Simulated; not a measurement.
# Band structure of TiCo by spin

TiCo, cubic, space group Pm3̄m (No. 221); a = 2.986 Å. Calculated with the LDA functional (a plane-wave cutoff of 420 eV and 14 × 14 × 14 k-points). The cell of 2 atoms carries a moment of 0.40 μB. Zero is the Fermi level, the same for both spins.

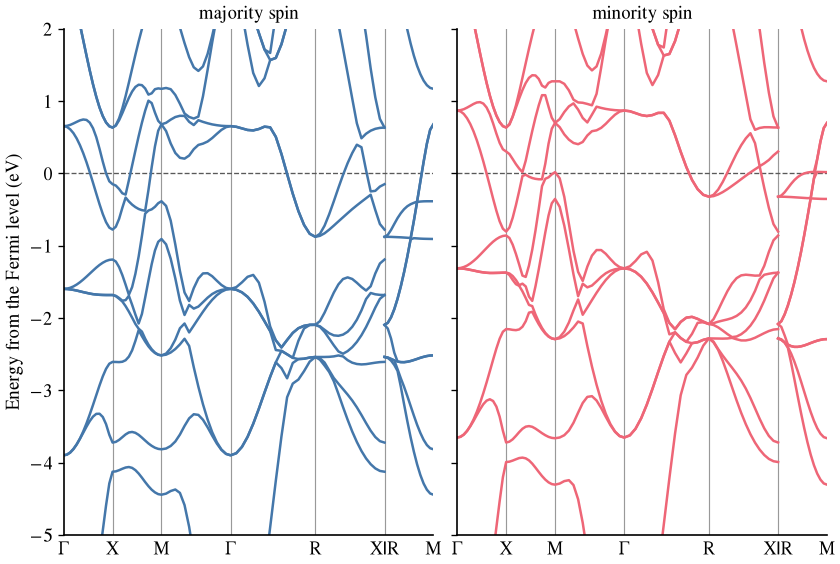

Two majority bands cross the Fermi level. Three minority bands cross the Fermi level. The bands are those of this one magnetic state; whether another order of the moments lies lower isn't tested here. Whether TiCo takes this structure at room conditions isn't tested here.

The run (SCF, bands and DOS, LDA, spin-polarised, TiCo, 2 atoms, k-mesh 14×14×14, cutoff 420 eV, dense mesh 22×22×22) took 16 s on 2 threads of AMD EPYC 7R43 (Zen 3), shared host.
